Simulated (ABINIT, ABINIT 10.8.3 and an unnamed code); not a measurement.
## Do two plane-wave codes agree on NaI (Fm-3m)?

Aim: repeat a many-body step on NaI (Fm-3m) in a second program.

Calculated with ABINIT 10.8.3 and the unnamed code; PBE and many-body steps on it, plane waves.

## (1) Starting point

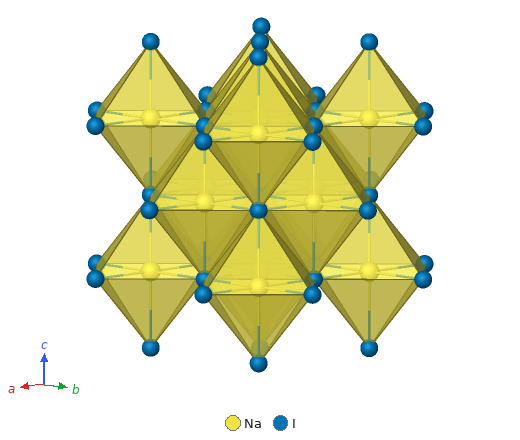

The starting structure, seen from a free direction (sodium yellow, iodine blue). This picture shows the conventional cell, with its axes. Some periodic images of atoms are drawn too.

The cell and positions come from the Crystallography Open Database and are kept as given unless a step says otherwise. Spin-orbit coupling is left out unless a step names it.

## (2) Empty states on the mesh, 4×4×4 mesh, 177 bands

This step: ABINIT 10.8.3; DFT, PBE, plane waves, norm-conserving pseudopotentials.

The sums over transitions need many empty states on a uniform mesh; this step solves for them.

File run.abi:

```
acell 3*1.0 Angstrom
rprim 
  -0.000000000000 3.236400000000 3.236400000000
  3.236400000000 0.000000000000 3.236400000000
  3.236400000000 3.236400000000 0.000000000000
ntypat 2
znucl 11 53
natom 2
typat 1 2
xred 
  0.000000000000 0.000000000000 0.000000000000
  0.500000000000 0.500000000000 0.500000000000
pp_dirpath "pseudos"
pseudos "Na.upf, I.upf"
ecut 38
ngkpt 4 4 4
nshiftk 1
shiftk 0 0 0
kptopt 1
chksymbreak 0
iscf -2
irdden 1
istwfk *1
nband 177
nbdbuf 16
tolwfr 1e-09
nstep 60
prtvol 0
indata_prefix "in"
outdata_prefix "out"
tmpdata_prefix "tmp"
```

The run is started by

```console
OMP_NUM_THREADS=1 mpirun -n 4 abinit run.abi > log
```

Numbers of over 12 decimals in the logs are rounded to 6 here.

The program printed:

```text
.Version 10.8.3 of ABINIT. v10.8.2 released Aug 2026.

 Symmetries : space group Fm -3 m (#225); Bravais cF (face-center cubic)
[... echo of the input left out ...]
== DATASET  1 ==================================================================
-   mpi_nproc: 4, omp_nthreads: 1 (-1 if OMP is not activated)

--- !DatasetInfo
iteration_state: {dtset: 1, }
dimensions: {natom: 2, nkpt: 8, mband: 177, nsppol: 1, nspinor: 1, nspden: 1, mpw: 5124, }
cutoff_energies: {ecut:  38.0, pawecutdg:  -1.0, }
[...]
3.38638    3.38638    3.51961    3.52078    3.52078    3.52078    3.52119    3.52119
   3.57221    3.57221    3.57221    3.57275    3.76161    3.76161    3.76163    3.89881
   3.90273
 prteigrs : prtvol=0 or 1, do not print more k-points.

== END DATASET(S) ==============================================================
================================================================================

 -outvars: echo values of variables after computation  --------
            nband         177
             nkpt           8
          spgroup         225
 [... the other variables as echoed above ...]

 Calculation completed.
```

Elapsed: 73 s, on 4 MPI ranks of Intel Xeon Platinum 8375C at 2.90GHz (Ice Lake), shared host; peak memory 0.47 GiB.

Numbers from this step:

```yaml
gap: 3.639 eV
k_of_the_valence_top: 0, 0, 0
k_of_the_conduction_bottom: 0, 0, 0
least_direct_gap: 3.639 eV
k_points_computed: 8
lowest_point_of_the_top_converged_band_above_the_valence_top: 92.0409 eV
```

On this mesh the gap is 3.639 eV.

The density comes from a self-consistent run that is not shown.

## (3) Screening, 4×4×4 mesh, 70 bands, screening to 114.3 eV

The RPA dielectric matrix is built and inverted for each q.

This step: RPA screening on PBE, plane waves, norm-conserving pseudopotentials.

Edit run.abi of step 2 so:

```diff
@@ -20,10 +20,11 @@
 chksymbreak 0
-iscf -2
-irdden 1
 istwfk *1
-nband 177
-nbdbuf 16
-tolwfr 1e-09
-nstep 60
-prtvol 0
+occopt 1
+irdwfk 1
+optdriver 3
+nband 70
+ecuteps 4.2
+inclvkb 2
+awtr 1
+symchi 1
 indata_prefix "in"
```

The program printed:

```text
.Version 10.8.3 of ABINIT. v10.8.2 released Aug 2026.

 Symmetries : space group Fm -3 m (#225); Bravais cF (face-center cubic)
[... echo of the input left out ...]
== DATASET  1 ==================================================================
-   mpi_nproc: 4, omp_nthreads: 1 (-1 if OMP is not activated)

--- !DatasetInfo
iteration_state: {dtset: 1, }
dimensions: {natom: 2, nkpt: 8, mband: 70, nsppol: 1, nspinor: 1, nspden: 1, mpw: 5124, }
cutoff_energies: {ecut:  38.0, pawecutdg:  -1.0, }
electrons: {nelect:   1.60000000E+01, charge:   0.00000000E+00, occopt:   1.00000000E+00, tsmear:   1.00000000E-02, }

 SCREENING: Calculation of the susceptibility and dielectric matrices

 Based on a program developped by R.W. Godby, V. Olevano, G. Onida, and L. Reining.
 Incorporated in ABINIT by V. Olevano, G.-M. Rignanese, and M. Torrent.
.Using double precision arithmetic ; gwpc =  8

[... cell and pseudopotentials left out ...]
--------------------------------------------------------------------------------

 ==== K-mesh for the wavefunctions ====
 Number of points in the irreducible wedge :     8
[... list of points left out ...]
 Together with 48 symmetry operations and time-reversal symmetry
 yields    64 points in the full Brillouin Zone.

 ==== Q-mesh for the screening function ====
 Number of points in the irreducible wedge :     8
[... list of points left out ...]
 Together with 48 symmetry operations and time-reversal symmetry
 yields    64 points in the full Brillouin Zone.

 setmesh: FFT mesh size selected  =    32x   32x   32
          total number of points  =        32768

 vcoul_init : cutoff-mode = AUXILIARY_FUNCTION
 q-points for optical limit:   1
     1)      0.000010    0.000020    0.000030

- screening: taking advantage of time-reversal symmetry
- Maximum band index for partially occupied states nbvw = 8
- Remaining bands to be divided among processors   nbcw = 62
- Number of bands treated by each node ~15

 Number of electrons calculated from density =   16.0000; Expected =   16.0000
 average of density, n =  0.034971
 r_s =    1.8970
 omega_plasma =   18.0389 [eV]

 calculating chi0 at frequencies [eV] :
  1    0.000000E+00    0.000000E+00
  2    0.000000E+00    1.803886E+01

--------------------------------------------------------------------------------
  q-point number  1        q = ( 0.000000, 0.000000, 0.000000) [r.l.u.]
--------------------------------------------------------------------------------
[... chi0 elements left out ...]
 For q-point:  0.000010 0.000020 0.000030
  dielectric constant =   3.2336
  dielectric constant without local fields =   3.9319

  Average fulfillment of the sum rule on Im[epsilon] for q-point    1 :     57.56  [%]
[... wings left out ...]
  q-point number  2        q = ( 0.250000, 0.000000, 0.000000) [r.l.u.]
--------------------------------------------------------------------------------
[... chi0 elements left out ...]
  Average fulfillment of the sum rule on Im[epsilon] for q-point    2 :     68.53  [%]

 [... 6 further q-points ...]
```

Run time: 13 s. Hardware: 4 MPI ranks; peak memory 0.87 GiB; 52 s of CPU time.

This step gave:

```
ε∞ with local fields, on this mesh, along the program's q direction : 3.234
the same without local fields                                       : 3.932
plasma frequency                                                    : 18.04 eV
plane waves in the screening matrix                                 : 169
```

Local fields lower ε∞ by 18 %.

## (4) ABINIT, norm-conserving, Godby-Needs plasmon pole

The self-energy is evaluated for the states that the input lists, and the levels follow from it, in one-shot runs by the linearised quasiparticle equation.

This step: G0W0 on PBE, plane waves, norm-conserving pseudopotentials.

Edit run.abi of step 3 so:

```diff
@@ -23,8 +23,15 @@
 irdwfk 1
-optdriver 3
+optdriver 4
 nband 70
+gwcalctyp 0
+ecutsigx 38
+symsigma 1
+nkptgw 1
+kptgw 
+  0.0000000000 0.0000000000 0.0000000000
+bdgw 
+  6 12
 ecuteps 4.2
-inclvkb 2
-awtr 1
-symchi 1
+irdscr 1
+ppmodel 1
 indata_prefix "in"
```

The program printed:

```text
.Version 10.8.3 of ABINIT. v10.8.2 released Aug 2026.

 Symmetries : space group Fm -3 m (#225); Bravais cF (face-center cubic)
[... echo of the input left out ...]
== DATASET  1 ==================================================================
-   mpi_nproc: 4, omp_nthreads: 1 (-1 if OMP is not activated)

--- !DatasetInfo
iteration_state: {dtset: 1, }
dimensions: {natom: 2, nkpt: 8, mband: 70, nsppol: 1, nspinor: 1, nspden: 1, mpw: 5124, }
cutoff_energies: {ecut:  38.0, pawecutdg:  -1.0, }
electrons: {nelect:   1.60000000E+01, charge:   0.00000000E+00, occopt:   1.00000000E+00, tsmear:   1.00000000E-02, }

 SIGMA: Calculation of the GW corrections

 Based on a program developped by R.W. Godby, V. Olevano, G. Onida, and L. Reining.
 Incorporated in ABINIT by V. Olevano, G.-M. Rignanese, and M. Torrent.
.Using double precision arithmetic ; gwpc =  8

[... cell and pseudopotentials left out ...]
--------------------------------------------------------------------------------

 ==== K-mesh for the wavefunctions ====
 Number of points in the irreducible wedge :     8
[... list of points left out ...]
 Together with 48 symmetry operations and time-reversal symmetry
 yields    64 points in the full Brillouin Zone.

 ==== Q-mesh for screening function ====
 Number of points in the irreducible wedge :     8
[... list of points left out ...]
 Together with 48 symmetry operations and time-reversal symmetry
 yields    64 points in the full Brillouin Zone.

 vcoul_init : cutoff-mode = AUXILIARY_FUNCTION
 q-points for optical limit:   1
     1)      0.000010    0.000020    0.000030
 setmesh: FFT mesh size selected  =    50x   50x   50
          total number of points  =       125000

 Number of electrons calculated from density =   16.0000; Expected =   16.0000
 average of density, n =  0.034971
 r_s =    1.8970
 omega_plasma =   18.0389 [eV]

 === KS Band Gaps ===
  >>>> For spin  1
   Minimum direct gap =   3.6392 [eV], located at k-point      :   0.0000  0.0000  0.0000
   Fundamental gap    =   3.6392 [eV], Top of valence bands at :   0.0000  0.0000  0.0000
                                       Bottom of conduction at :   0.0000  0.0000  0.0000
 SIGMA fundamental parameters:
 PLASMON POLE MODEL  1
 number of plane-waves for SigmaX                 5065
 number of plane-waves for SigmaC and W            169
 number of plane-waves for wavefunctions          5065
 number of bands                                    70
 number of independent spin polarizations            1
 number of spinorial components                      1
 number of k-points in IBZ                           8
 number of q-points in IBZ                           8
 number of symmetry operations                      48
 number of k-points in BZ                           64
 number of q-points in BZ                           64
 number of frequencies for dSigma/dE                 9
 frequency step for dSigma/dE [eV]                0.25
 number of omega for Sigma on real axis              0
 max omega for Sigma on real axis  [eV]           0.00
 zcut for avoiding poles [eV]                     0.10

 EPSILON^-1 parameters (SCR file):
 dimension of the eps^-1 matrix on file            169
 dimension of the eps^-1 matrix used               169
 number of plane-waves for wavefunctions          5065
 number of bands                                    70
 number of q-points in IBZ                           8
 number of frequencies                               2
 number of real frequencies                          1
 number of imag frequencies                          1

 matrix elements of self-energy operator (all in [eV])

 Perturbative Calculation

--- !SelfEnergy_ee
iteration_state: {dtset: 1, }
kpoint     : [   0.000,    0.000,    0.000, ]
spin       : 1
KS_gap     :    3.639
QP_gap     :    5.427
Delta_QP_KS:    1.788
data: !SigmaeeData |
     Band     E0 <VxcDFT>   SigX SigC(E0)      Z dSigC/dE  Sig(E)    E-E0       E
        6   0.107 -11.384 -14.313   1.540   0.803  -0.245 -12.499  -1.116  -1.008
        7   0.107 -11.384 -14.313   1.540   0.803  -0.245 -12.499  -1.116  -1.008
        8   0.107 -11.384 -14.313   1.540   0.803  -0.245 -12.499  -1.116  -1.008
        9   3.746  -7.312  -3.615  -2.896   0.840  -0.190  -6.640   0.672   4.418
       10   8.073  -7.141  -3.086  -3.173   0.829  -0.207  -6.410   0.731   8.804
       11   8.073  -7.141  -3.086  -3.173   0.829  -0.207  -6.410   0.731   8.804
       12   8.073  -7.141  -3.086  -3.173   0.829  -0.207  -6.410   0.731   8.804

== END DATASET(S) ==============================================================
================================================================================

 -outvars: echo values of variables after computation  --------
           etotal      0.0000000000E+00
            nband          70
             nkpt           8
          spgroup         225
 [... the other variables as echoed above ...]

 Calculation completed.
```

Elapsed: 4.6 s, on 4 MPI ranks; peak memory 0.72 GiB; 18 s of CPU time.

This step gave:

```
G0W0 gap on the points computed              : 5.426 eV
starting gap on the mesh                     : 3.639 eV
k of the valence top                         : 0, 0, 0
k of the conduction bottom                   : 0, 0, 0
Z at the valence top                         : 0.803
Z at the conduction bottom                   : 0.84
least direct G0W0 gap on the computed points : 5.426 eV
```

The gap on the mesh goes from 3.64 eV to 5.43 eV, a correction of +1.79 eV.

## (5) Screening, 4×4×4 mesh, 70 bands, screening to 114.3 eV

This step: RPA screening on PBE, plane waves, norm-conserving pseudopotentials.

Edit run.abi of step 4 so:

```diff
@@ -23,15 +23,14 @@
 irdwfk 1
-optdriver 4
+optdriver 3
 nband 70
-gwcalctyp 0
-ecutsigx 38
-symsigma 1
-nkptgw 1
-kptgw 
-  0.0000000000 0.0000000000 0.0000000000
-bdgw 
-  6 12
 ecuteps 4.2
-irdscr 1
-ppmodel 1
+inclvkb 2
+awtr 1
+symchi 1
+gwcalctyp 2
+nfreqre 16
+freqremax 40 eV
+nfreqim 8
+spmeth 1
+nomegasf 120
 indata_prefix "in"
```

The program printed:

```text
.Version 10.8.3 of ABINIT. v10.8.2 released Aug 2026.

 Symmetries : space group Fm -3 m (#225); Bravais cF (face-center cubic)
[... echo of the input left out ...]
== DATASET  1 ==================================================================
-   mpi_nproc: 4, omp_nthreads: 1 (-1 if OMP is not activated)

--- !DatasetInfo
iteration_state: {dtset: 1, }
dimensions: {natom: 2, nkpt: 8, mband: 70, nsppol: 1, nspinor: 1, nspden: 1, mpw: 5124, }
cutoff_energies: {ecut:  38.0, pawecutdg:  -1.0, }
electrons: {nelect:   1.60000000E+01, charge:   0.00000000E+00, occopt:   1.00000000E+00, tsmear:   1.00000000E-02, }

 SCREENING: Calculation of the susceptibility and dielectric matrices

 Based on a program developped by R.W. Godby, V. Olevano, G. Onida, and L. Reining.
 Incorporated in ABINIT by V. Olevano, G.-M. Rignanese, and M. Torrent.
.Using double precision arithmetic ; gwpc =  8

[... cell and pseudopotentials left out ...]
--------------------------------------------------------------------------------

 ==== K-mesh for the wavefunctions ====
 Number of points in the irreducible wedge :     8
[... list of points left out ...]
 Together with 48 symmetry operations and time-reversal symmetry
 yields    64 points in the full Brillouin Zone.

 ==== Q-mesh for the screening function ====
 Number of points in the irreducible wedge :     8
[... list of points left out ...]
 Together with 48 symmetry operations and time-reversal symmetry
 yields    64 points in the full Brillouin Zone.

 setmesh: FFT mesh size selected  =    32x   32x   32
          total number of points  =        32768

 vcoul_init : cutoff-mode = AUXILIARY_FUNCTION
 q-points for optical limit:   1
     1)      0.000010    0.000020    0.000030

- screening: taking advantage of time-reversal symmetry
- Maximum band index for partially occupied states nbvw = 8
- Remaining bands to be divided among processors   nbcw = 62
- Number of bands treated by each node ~15

 Number of electrons calculated from density =   16.0000; Expected =   16.0000
 average of density, n =  0.034971
 r_s =    1.8970
 omega_plasma =   18.0389 [eV]

 calculating chi0 at frequencies [eV] :
  1    0.000000E+00    0.000000E+00
  2    2.666667E+00    0.000000E+00
  3    5.333333E+00    0.000000E+00
[...]
23    0.000000E+00    4.594183E+01
 24    0.000000E+00    6.468659E+01

--------------------------------------------------------------------------------
  q-point number  1        q = ( 0.000000, 0.000000, 0.000000) [r.l.u.]
--------------------------------------------------------------------------------
[... chi0 elements left out ...]
  [... further frequencies ...]

 No. of calculated frequencies >  15, stop printing
 For q-point:  0.000010 0.000020 0.000030
  dielectric constant =   3.2559
  dielectric constant without local fields =   3.9593

  Average fulfillment of the sum rule on Im[epsilon] for q-point    1 :     57.56  [%]
[... wings left out ...]
  q-point number  2        q = ( 0.250000, 0.000000, 0.000000) [r.l.u.]
--------------------------------------------------------------------------------
[... chi0 elements left out ...]
  [... further frequencies ...]

 No. of calculated frequencies >  15, stop printing
  Average fulfillment of the sum rule on Im[epsilon] for q-point    2 :     68.54  [%]

 [... 6 further q-points ...]
```

It took 34 s on 4 MPI ranks; peak memory 1.1 GiB.

Numbers from this step:

```
ε∞ with local fields, on this mesh, along the program's q direction : 3.256
the same without local fields                                       : 3.959
plasma frequency                                                    : 18.04 eV
plane waves in the screening matrix                                 : 169
```

(Part 1 of 2 ends here.)

[Paths, hosts, dates, memory and timing lines, banners, echoed tables and standing remarks are left out of the program output.]

[Logs are printed without paths, hosts, clocks, repeated set-up lines and the standing remarks that a program may print on its own settings, such as how far it seeks lower states.]

[Runs of the session that timed out or met a known fault of the program may be left out.]

[Hosts, paths, dates, database ids (printed as entryN), source tags and the programs' standing remarks are cut or masked in the printed files.]

[G0W0 gaps are taken among the corrected bands and points alone; a level outside them can change the order at an edge.]

[Where the unnamed code stands beside ABINIT at settings called matched, ABINIT's density can come from a denser mesh and the files from another edition; pairs whose starting gaps differed by over 0.03 eV were left out, so agreement reads better than it is.]
